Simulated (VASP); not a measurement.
# SiC: energy above the fitted minimum against volume, fitted and tested on a withheld row

System: SiC, 8 Si and 8 C in the cell, space group P6_3mc. From the study “SiC with PBE: from relaxation to properties”.

Method: Birch-Murnaghan fit, PBE; plane waves and PAW (VASP 6.6.1). Semilocal functionals usually underestimate gaps. No search among competing phases was made, and a listed structure need not be the one stable at ambient conditions. All values are for a static lattice at zero temperature.

The table, with one value held back:

```csv
volume (Å³/atom),energy above the fitted minimum (eV/atom)
9.8668,?
10.077,0.01206
10.287,0.00295
10.497,0.00000
10.707,0.00263
10.916,0.01031
11.126,0.02258
```

What energy above the fitted minimum should the row at volume = 9.8668 Å³/atom hold? Fit a suitable law to the other rows.

**Law.** Energy against volume follows the Birch–Murnaghan form, which is a polynomial in the Eulerian strain: third order, a cubic in t = (V/10.497)^(−2/3) − 1. In symbols, E = c0 + c1 t + c2 t² + c3 t³, with energy above the fitted minimum in eV/atom.

**Fit.** Least squares on 6 rows gives c0 = -1.1375e-6, c1 = 0.0046387, c2 = 15.6906 and c3 = -0.710956.

```csv
volume (Å³/atom),t,computed,fit,computed − fit
10.077,0.027597,0.01206,0.012061,-0.000001
10.287,0.013564,0.00295,0.002947,0.000003
10.497,0,0.00000,-0.000001,0.000001
10.707,-0.013119,0.00263,0.002640,-0.000010
10.916,-0.025756,0.01031,0.010300,0.000010
11.126,-0.038054,0.02258,0.022583,-0.000003
```

The slope vanishes at t = -1.48e-4, so the minimum lies at V = 10.497 × (1 + t)^(−3/2) = 10.5 Å³/atom. There B = V d²E/dV² = (4/9)(1 + t)² (d²E/dt²) / V = 213 GPa.

**Prediction.** At volume = 9.8668 Å³/atom, t = 0.04214, so the law predicts 0.028004 eV/atom. The computed value is 0.02796 eV/atom, 0.000044 below the prediction. The row lies beyond the fitted rows, so this is an extrapolation. The miss is 7.2 times the rms residual of the fit, 0.000006.

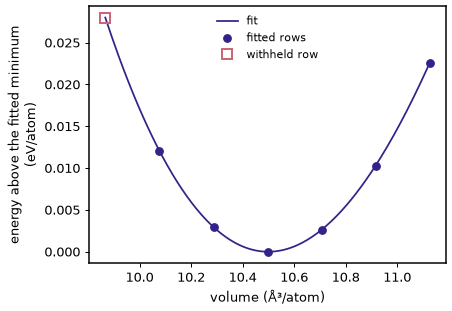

The rows, the fitted law and the withheld row.

Wall times in the study that this comes from, which may hold more runs than are used here (VASP, PBE, SiC, 16 atoms, cutoff 520 eV), all on 8 MPI ranks of AMD EPYC 9R14 (Zen 4), shared host:

| run | k-mesh | runs | wall time |
| --- | --- | --- | --- |
| cell relaxation | 8×8×2 | 2 | 22 to 75 s each |
| SCF | 8×8×2 | 8 | 19 to 27 s each |
| SCF and bands | 8×8×2 | 1 | 1.7 min |
| SCF and DOS | 12×12×2 | 1 | 55 s |
| SCF and field gradients | 8×8×2 | 1 | 30 s |

[Lines on the potential files, build, host, timing and source positions are cut from VASP's logs without a mark.]

[Logs are printed without paths, hosts, clocks, repeated set-up lines and the standing remarks that a program may print on its own settings, such as how far it seeks lower states.]

[Hosts, paths, dates, database ids (printed as entryN), source tags and the programs' standing remarks are cut or masked in the printed files.]

[A measured line is paired with the nearest computed mode of its activity, which favours agreement.]

[In band tables of VASP the shares of atoms and orbitals are scaled to a sum of 1 inside the atoms' spheres.]
